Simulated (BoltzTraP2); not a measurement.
# Ga₂O₃: the thermopower peaks and the band gap

Ga₂O₃ (space group C2/m, No. 12), with a = 12.214 Å, b = 3.037 Å, c = 5.798 Å and β = 103.8°. Bands from the unnamed code with PBE and spin–orbit coupling, interpolated and summed by BoltzTraP2 with a constant relaxation time.

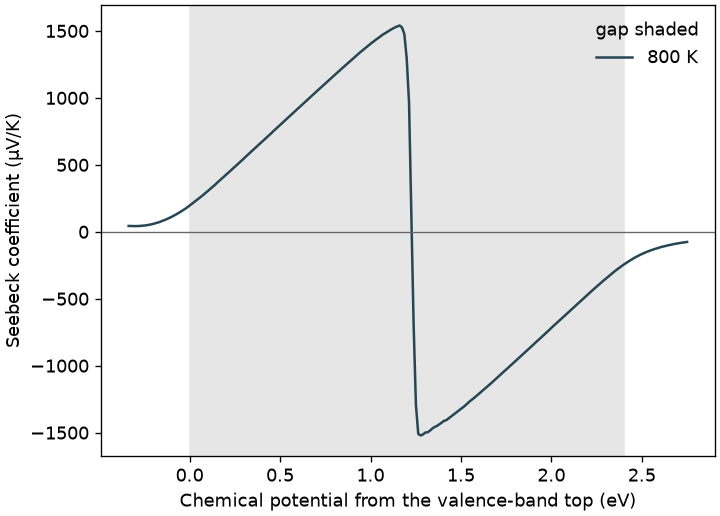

At 800 K S reaches 1540 µV/K on the hole side of the gap and −1522 µV/K on the electron side. It passes through zero at 1.23 eV, where the parts of holes and electrons cancel, close to the middle of the gap. The rule of Goldsmid and Sharp, E_g ≈ 2e|S|T at the largest |S|, gives 2.46 eV; the gap of these bands is 2.40 eV. PBE tends to make gaps too small, and the peaks with them.

Values given without a source come from calculations.

Measured cost of this study's runs, whether or not they are used above (PBE, spin-orbit, Ga2O3, 10 atoms, dense mesh 12×12×8), all on 4 threads of Arm Neoverse V1, shared host:

| program | run | k-mesh | cutoff | wall time |
| --- | --- | --- | --- | --- |
| unnamed code | SCF, dense-mesh levels and bands, from a saved state | 10×10×6 | 420 eV | 9.2 min |
| BoltzTraP2 | BoltzTraP2 interpolation and integration | – | – | 5.7 s |

Each time is that of one step. Some steps read the files of earlier runs, which need not all be listed here.
